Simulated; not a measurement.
# Photoemission and inverse photoemission of CdSe

CdSe (space group F4̄3m, No. 216), a = 6.141 Å. Computed with r²SCAN (a plane-wave cutoff of 500 eV and 8 × 8 × 8 k-points); the density of states was taken on 14 × 14 × 14 k-points. Each shell's density of states is weighted with its atomic cross section and its angular factor (unpolarised light, analyser at 45°) and broadened (Gaussian of 0.45 eV, Lorentzian of 0.1 eV growing by 0.05 eV per eV of depth). The inverse spectrum is the broadened density of empty states without matrix elements.

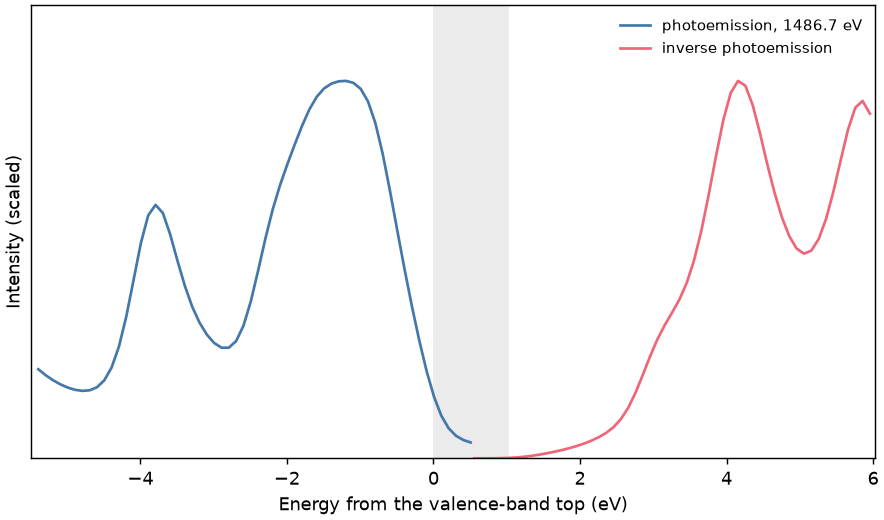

The levels leave a gap of 1.0 eV (shaded). Read at a tenth of each curve's maximum in the plot, the two spectra stand 2.4 eV apart: the photoemission edge reaches 0.1 eV into the gap, where the tails of deeper lines add a background and the inverse spectrum sets in 1.5 eV above the lowest empty state, since few states lie there. By the density of states the highest filled states are almost purely Se 4p (91 %); the lowest empty ones are a mix of Cd 5s (57 %), Se 4p (24 %) and Se 4s (15 %).

r²SCAN as a rule gives too small a gap.

Measured cost: 17 s on 2 threads of Intel Xeon Platinum 8259CL at 2.50GHz (Skylake/Cascade Lake), shared host (SCF, bands and DOS, r2SCAN, CdSe, 2 atoms, k-mesh 8×8×8, cutoff 500 eV, dense mesh 14×14×14).
